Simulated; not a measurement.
Single-point calculation of SiH₄

SiH₄, computed with RKS r2SCAN0-D4/def2-TZVPP.

The geometry comes from this level: PBE0-D4/def2-TZVP.

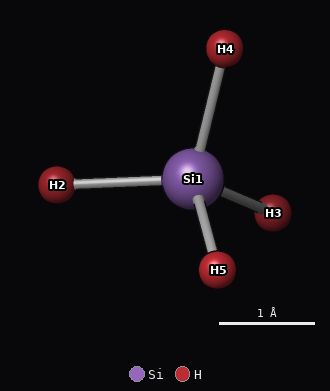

The structure (ball-and-stick view, seen at a tilt; atoms are numbered from 1 in the order of the input). Bond lengths as drawn: H–Si 1.48 Å.

Key numbers:

| quantity | value |
| --- | --- |
| outcome | converged |
| total energy | −7941.6982 eV |
| mean-field energy | −7941.6871 eV |
| dispersion energy | −0.0111 eV |
| SCF solution under orbital rotations | stable |
| hardware | 8 threads of Arm Neoverse V1, 23 GiB of memory available, shared host |
| wall time | 0.55 s (CPU time 2 s) |
| peak memory | 0.53 GiB |

Input:
```yaml
crystal:
  periodic: [false, false, false]
  atoms:
    - {symbol: Si, position_ang: [2.104698, -0.226851, 0.372915]}
    - {symbol: H, position_ang: [1.002655, 0.035781, -0.586731]}
    - {symbol: H, position_ang: [3.397874, -0.261039, -0.355737]}
    - {symbol: H, position_ang: [2.139876, 0.851171, 1.393186]}
    - {symbol: H, position_ang: [1.878357, -1.533312, 1.040937]}
basis:
  gaussian: {orbitals: def2-TZVPP}
hamiltonian: {xc: {name: r2SCAN0}, dispersion: d4}
```

Command:
```bash
dft run in.yaml --threads 8 --pin off --events-out ev --progress --plain --max-ram 19148MiB
```

Log:
```
Functional definition: r2SCAN0
  name "r2SCAN0"
  cite "Bursch, Neugebauer, Ehlert & Grimme, J. Chem. Phys. 156, 134105 (2022) doi:10.1063/5.0086040"
  cite "Furness, Kaplan, Ning, Perdew & Sun, J. Phys. Chem. Lett. 11, 8208 (2020) doi:10.1021/acs.jpclett.0c02405"
  cite "Furness, Kaplan, Ning, Perdew & Sun, J. Phys. Chem. Lett. 11, 9248 (2020) doi:10.1021/acs.jpclett.0c03077"
  parent r2scan
  parameter a = 0.25
  parameter k0 = 0.174
  parameter k1 = 0.065
  parameter a1 = 4.9479
  exchange = (1 - a)*r2scan_x(k0 = k0, k1 = k1, a1 = a1) + a*exact_x
  correlation = r2scan_c
527 factors; their error is unknown
mean field evaluation 1: about -7941.4602 eV, gradient 8.0e0 eV
mean field evaluation 2: about -7941.6367 eV, gradient 3.6e0 eV
mean field evaluation 4: about -7941.6720 eV, gradient 7.2e-2 eV
mean field evaluation 8: about -7941.6871 eV, gradient 7.8e-4 eV
mean field -7941.68708301 eV, -291.8516172318 hartree, gradient 3.7e-6 eV, S^2 0.000000; 0 other end points of the search recorded, 0 dependent functions left out
reference -7941.68709147 eV, -291.8516175426 hartree; 9, 9 occupied and 89, 89 virtual orbitals, 527 factors
Total energy: -7941.69815509 eV, -291.8520241231 hartree
```
